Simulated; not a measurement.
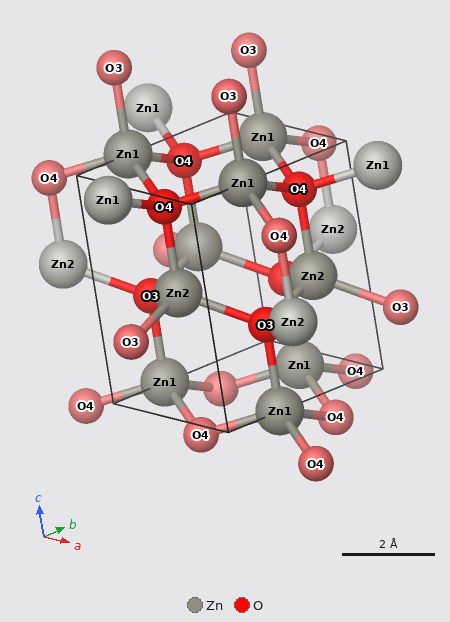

**Figure 1.** The structure (ball-and-stick view of the cell 2 times as large as that of the calculation, set on its symmetry axes, seen at an oblique angle; neighbours outside the cell are drawn fainter; atoms are numbered from 1 in the order of the input). Near neighbours in the crystal (not all of them lie inside the picture): Zn has 4 O at 1.85 to 2.05 Å; O has 4 Zn at 1.85 to 2.05 Å.

Run report: ZnO, single-point calculation

ZnO (4 atoms in the cell), computed with DFT LDA, scalar-relativistic, plane waves, PAW, PAW set soft_1, no spin polarisation.

The structure derives from an entry of the Crystallography Open Database. Figures and captions count atoms from 1; the log counts them from 0 in places.

The input:
```yaml
crystal:
  lattice:
    - [3.1871780739, 0.0, -0.3187178074]
    - [-1.5935890369, 2.7601771784, 0.1593589037]
    - [-0.5153192663, 0.0, 5.1531926628]
  atoms:
    - { symbol: Zn, position: [0.3333333333, 0.6666666667, 0.0018514197] }
    - { symbol: Zn, position: [0.6666666667, 0.3333333333, 0.5018514197] }
    - { symbol: O, position: [0.3333333333, 0.6666666667, 0.3802485803] }
    - { symbol: O, position: [0.6666666667, 0.3333333333, 0.8802485803] }
basis:
  ecutwfc: 520.0
kpoints:
  mp_grid: { grid: [12, 12, 6] }
hamiltonian:
  xc: lda
  pseudopotentials: { kind: paw, paw: { folder: soft_1 } }
scf:
  occupations: { method: gaussian, width: 0.05 }
output:
  forces: true
  stress: true
  eigenvalues: true
  write_density: true
  write_potential: true
  elf: true
  volumetric_format: npy
```

Launched with:
```bash
dft run input.yaml --threads 1 --pin off --max-ram 2048MiB --backend cpu --events-out ev --progress --plain --runs-dir out
```

Output:
```
Warning: [file] the record states the generating functional pbe (its physics header spells it `PBE`), which answers neither for hamiltonian.xc's functional nor for the lda family's — results may be inconsistent (PPs are generated against a specific XC)
Warning: [file] the record states the generating functional pbe (its physics header spells it `PBE`), which answers neither for hamiltonian.xc's functional nor for the lda family's — results may be inconsistent (PPs are generated against a specific XC)
Engine: dft, aarch64-unknown-linux-gnu
Pseudopotentials: kind: paw
Pseudopotential: Zn, paw, valence charge 12, recommended cutoff 420 eV (normal), [file]
Pseudopotential: O, paw, valence charge 6, recommended cutoff 420 eV (normal), [file]
Functional definition: SPW92
  exchange = slater_x
  correlation = pw_c
Crystal: 4 atoms, lattice volume = 44.880 Å³
Basis set: ecut = 520 eV, 1193 PW (Γ)
Bands: 22, of which v1, the nominal top of the filled ones, is band 18 counted from 1 (17 counted from 0)
Symmetry: 2 space group operations
Space group: Cc (ITA 9), of the structure as read, at distance tolerance 3.6e-5 Å
k-points: 242 of 864 (time reversal used)
Non-local potential: Zn, projectors of the file, l = 0: 2, l = 1: 2, l = 2: 3, l = 3: 1
Non-local potential: O, projectors of the file, l = 0: 2, l = 1: 2, l = 2: 1
PAW form: soft (Blöchl's): semilocal exchange-correlation on the pseudo side does not see the compensation charge
PAW frozen core: Zn, regenerated for the run's functional, and the local potential with it (the file was generated under x = pbe(κ = 0.804, μ = 0.2195149727645171), c = pbe(β = 0.06672455060314922))
PAW frozen core: O, regenerated for the run's functional, and the local potential with it (the file was generated under x = pbe(κ = 0.804, μ = 0.2195149727645171), c = pbe(β = 0.06672455060314922))
PAW one-centre angular grid: Zn, 590 points (default); XC on 64 Gauss nodes
PAW one-centre angular grid: O, 110 points (default); XC on 64 Gauss nodes
Initial density: superposition of atomic densities (chi_scale 0.1, normalization cell, long waves kept (reshape's long-wave potential 0.00 eV rms))
Initial wavefunctions: pseudopotential atomic-orbital guess
Functional: x = slater, c = lda
SCF iter   1: F=—  HF=-7604.558603 eV  |F-HF|=—  |Δ(HF+E_count)|=         —  Δρ=1.10e-1  dr2=2.92e0  ethr=3.10e-3  ⟨swp⟩=6.1  Hψ=28632  notcnv=0
preconditioner: auto → Resta (q_TF=auto, 2.630 Å⁻¹)  ε∞=6.6  [insulator: Δε(μ)=0.942 eV  Ē_g=14.074 eV  σ=0.050 eV  W_gap=1.00  n_scr=18 (ndim 8)  ℏωp=33.3 eV  f_vac=0.000  D(μ)=0.00/eV (n_scr^D=0)  ε∞_Penn≈6.6]
SCF iter   2: F=—  HF=-7603.768212 eV  |F-HF|=—  |Δ(HF+E_count)|=   7.90e-1  Δρ=2.30e-2  dr2=2.05e-1  ethr=3.10e-3  ⟨swp⟩=3.0  Hψ=12831  notcnv=0
SCF iter   3: F=—  HF=-7603.648221 eV  |F-HF|=—  |Δ(HF+E_count)|=   1.20e-1  Δρ=1.79e-2  dr2=1.30e-1  ethr=5.69e-4  ⟨swp⟩=2.0  Hψ=12100  notcnv=0
SCF iter   4: F=—  HF=-7603.633550 eV  |F-HF|=—  |Δ(HF+E_count)|=   1.47e-2  Δρ=8.26e-3  dr2=1.83e-2  ethr=3.60e-4  ⟨swp⟩=2.4  Hψ=10266  notcnv=0
SCF iter   5: F=—  HF=-7603.640116 eV  |F-HF|=—  |Δ(HF+E_count)|=   6.57e-3  Δρ=2.22e-3  dr2=2.73e-3  ethr=5.09e-5  ⟨swp⟩=2.0  Hψ=11476  notcnv=0
SCF iter   6: F=—  HF=-7603.639604 eV  |F-HF|=—  |Δ(HF+E_count)|=   5.12e-4  Δρ=8.01e-4  dr2=1.96e-4  ethr=7.58e-6  ⟨swp⟩=2.9  Hψ=9706  notcnv=0
SCF iter   7: F=—  HF=-7603.639648 eV  |F-HF|=—  |Δ(HF+E_count)|=   4.38e-5  Δρ=1.77e-4  dr2=6.92e-6  ethr=5.45e-7  ⟨swp⟩=3.0  Hψ=10269  notcnv=0
SCF iter   8: F=—  HF=-7603.639648 eV  |F-HF|=—  |Δ(HF+E_count)|=   3.99e-8  Δρ=2.20e-5  dr2=2.23e-7  ethr=1.92e-8  ⟨swp⟩=2.1  Hψ=8425  notcnv=0
SCF iter   9: F=-7603.639648 eV  HF=-7603.639648 eV  |F-HF|=2.66e-10  |Δ(HF+E_count)|=   6.92e-8  Δρ=3.19e-6  dr2=4.99e-9  ethr=2.78e-10  ⟨swp⟩=9.9  Hψ=41591  notcnv=0
SCF 1 converged in 9 iterations: F = -7603.639648 eV  dr2 = 4.99e-9
  greatest PAW one-centre occupation: 0.988 electrons in one spin orbital (limit 2), on the Zn atom at site 1 (counted from 0), in its partial waves of l = 2
```

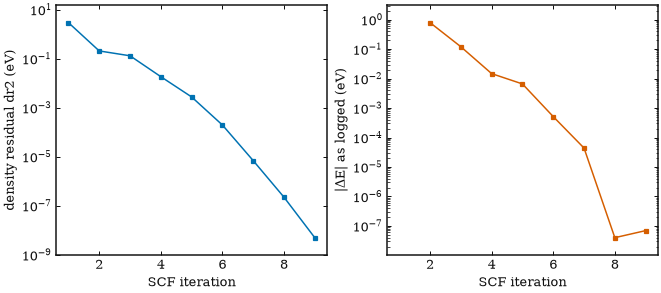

**Figure 2.** Convergence of the self-consistent field: density residual dr2 and size of the energy change against the SCF iteration. The residual falls at every step.

```
SCF converged after 9 iterations
Free energy (F): -7603.639648 eV
Harris-Foulkes:  -7603.639648 eV  (|F-HF|=2.66e-10)
Internal energy: -7603.639648 eV  (E = F + TS)
E sigma→0 (E₀):  -7603.639648 eV
Fermi energy:    8.080064 eV
--- Per-component energies (eV) ---
  E_band       = 71.208116
  E_kinetic    = 631.509709
  E_local      = -4349.282386  (includes V_loc(G=0)·N_el)
  E_nonlocal   = 1764.381624
  E_hartree    = 1624.917480
  E_xc         = -295.662316
  E_vxc        = -283.503496  (∫ρ·V_xc dr)
  E_paw        = -3959.147096  (= ΣΔE_a)
  E_vpaw       = -941.733612  (= ΣTr[D̂ρ^β])
  E_aug_tail   = 0.000579  (compensation charges beyond the density's cutoff)
  E_ewald      = -3023.665373
  E_core_change = 3.308130  (= ΣΔE_core)
  E_smearing   = -0.000000  (= −TS)
  E_closure    = -0.000000  (closes the sum)
  Σ components = -7603.639648   (vs F -7603.639648, Δ=0.00e0)
--- Forces (eV/Å), atoms counted from 1 ---
  atom   1  Zn     1.00941641     0.37672284     0.04205945
  atom   2  Zn     1.00941641    -0.37672284     0.04205945
  atom   3  O     -1.00941626     0.43381796    -0.04206061
  atom   4  O     -1.00941626    -0.43381796    -0.04206061
  max |Σ_I F_I| component: 2.32e-6 eV/Å
--- Stress (GPa, compression-positive) ---
        2.897213      -0.000000      11.482152
       -0.000000       1.304089      -0.000000
       11.482152      -0.000000       1.865476
  P = ⅓ Tr σ = 2.0223 GPa (20.223 kbar)
--- Band table (eV; the first three rows and the last of 242) ---
  k-point 0: bands = ["-10.6641", "-9.7288", "1.4091", "1.4404", "1.4472", "1.6515", "1.7972", "1.8000", "2.8115", "2.8123", "3.0359", "3.0484", "3.4700", "6.7686", "6.8429", "7.2005", "7.5861", "7.8054", "8.3547", "13.0397", "15.6013", "20.4377"]
  k-point 1: bands = ["-10.6061", "-9.7965", "1.3044", "1.3925", "1.4647", "1.6284", "1.8023", "1.8179", "2.8196", "2.8286", "3.0329", "3.0480", "3.7412", "6.7765", "6.8542", "6.8911", "7.5356", "7.5785", "9.0010", "12.7033", "15.9560", "20.2244"]
  k-point 2: bands = ["-10.4445", "-9.9777", "1.1943", "1.2861", "1.4816", "1.5716", "1.8115", "1.8254", "2.8450", "2.8608", "3.0238", "3.0398", "4.4000", "6.0401", "6.9608", "7.0157", "7.4029", "7.4232", "9.9792", "11.9383", "16.8063", "19.3104"]
  k-point 241: bands = ["-9.7250", "-9.6313", "1.2907", "1.4588", "1.7811", "1.8714", "2.3519", "2.4196", "2.7886", "2.8549", "3.1238", "3.2785", "3.4888", "4.2555", "4.6097", "5.4126", "6.1809", "6.1994", "13.3193", "14.5327", "16.1198", "16.8848"]
```

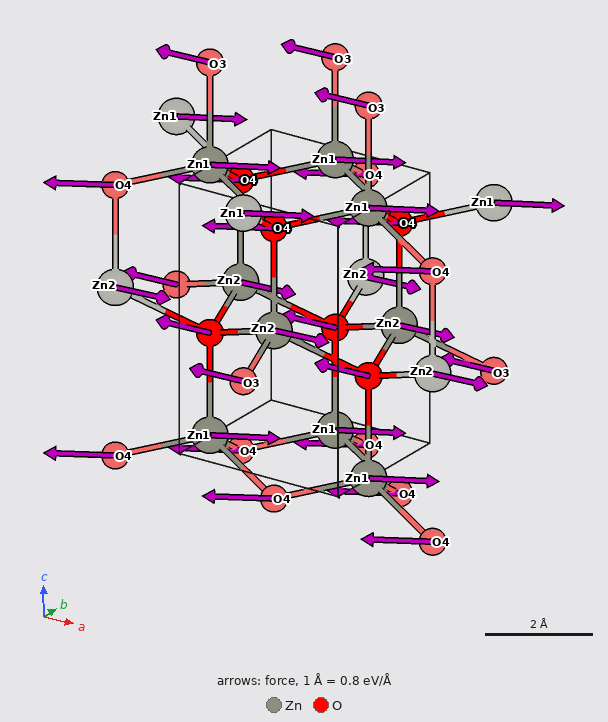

**Figure 3.** Forces on the atoms as pink arrows (ball-and-stick view of the cell 2 times as large as that of the calculation, set on its symmetry axes, seen slightly off an axis; neighbours outside the cell are drawn fainter; atoms are numbered from 1 in the order of the input). The largest act on O3, O4 (1.10 eV/Å); Zn1, Zn2 (1.08 eV/Å). The geometry is not a stationary point of this energy.

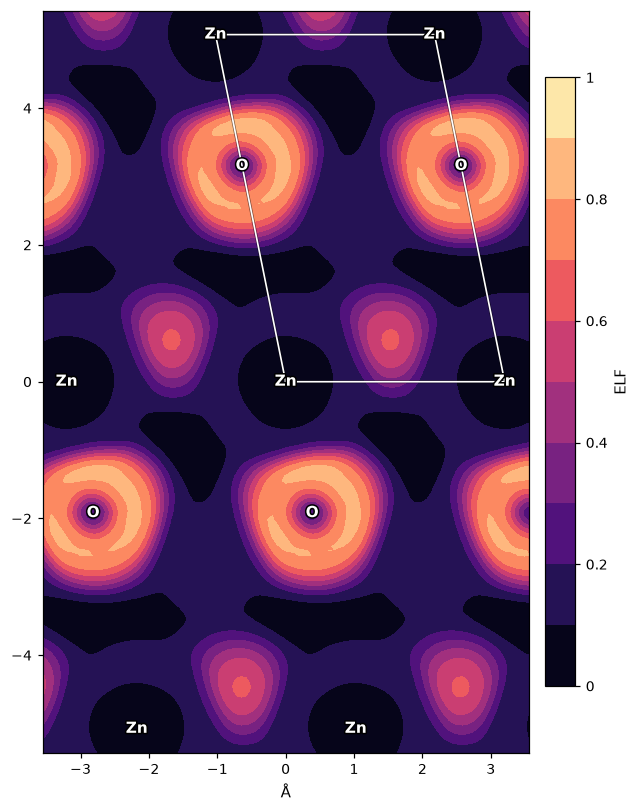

**Figure 4.** Electron localisation function on the (010) plane of the conventional cell. The section cuts through Zn and O sites. Zn–O (1.96 Å): the ELF is about 0.25 at the midpoint. In a PAW calculation such maps are meaningful between the atoms, not at the nuclei.

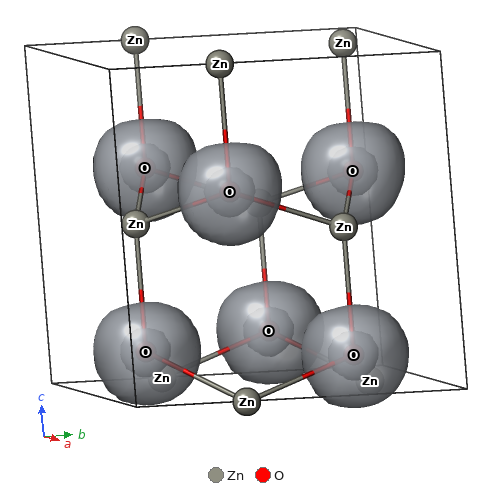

**Figure 5.** Isosurface of the ELF at 0.7 (grey), seen slightly off an axis. Core shells and regions of very low density are left out. Sticks mark near contacts. The outline is the cell set on symmetry axes. Along the contacts the grid gives the following. Zn–O (1.85 Å): the ELF is about 0.30 at the midpoint. Zn–O (1.94 Å): the ELF is about 0.25 at the midpoint.

Results in brief:

| quantity | value |
| --- | --- |
| outcome | converged |
| space group (tolerance 0.01 Å) | Cc (9) |
| electrons treated | 36 |
| free energy | −7603.6396 eV |
| Fermi energy | 8.080 eV |
| gap on the k-point mesh | 0.55 eV |
| pressure | 2.02 GPa |
| largest force (length of the vector) | 1.099 eV/Å |
| hardware | 1 thread of Arm Neoverse N1, 98 GiB of memory available, shared host |
| wall time | 91 s |
| peak memory | 0.54 GiB |

Notes:

The program warns: the PAW datasets were made with another functional.
